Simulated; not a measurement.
# Infrared lines of EuS

EuS in the cubic space group Fm3̄m, with a = 5.904 Å. The modes were computed with PBE+D3(BJ)+U from force constants that density-functional perturbation theory gave on 4 × 4 × 4 wavevectors (a plane-wave cutoff of 420 eV and 12 × 12 × 12 k-points), at the computed lattice constants. Each line is drawn with a width of 10 cm⁻¹, chosen for the plot; the lines are those of transverse modes, and the longitudinal ones of polar modes lie higher.

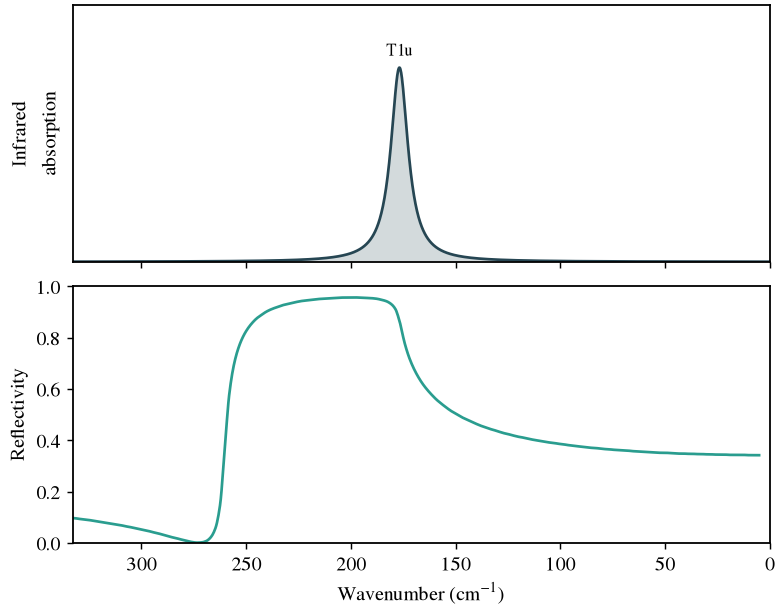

With two atoms in the primitive cell there are 3 optical modes. The two transverse ones lie at 176.8 cm⁻¹; the longitudinal one is lifted by its electric field. More than 80 % of the light is reflected from about 175 to 250 cm⁻¹: the reststrahlen band. The reflectivity treats each mode as an oscillator whose damping is assumed to be 2 % of its frequency.

The run is spin-polarised and ferromagnetic; other magnetic orders weren't compared here.

Cost of the run (DFPT phonons, PBE+U+D3(BJ), spin-polarised, EuS, 2 atoms, k-mesh 12×12×12, cutoff 420 eV, q-mesh 4×4×4): 25 min of wall time on 4 threads of Arm Neoverse N1, shared host.
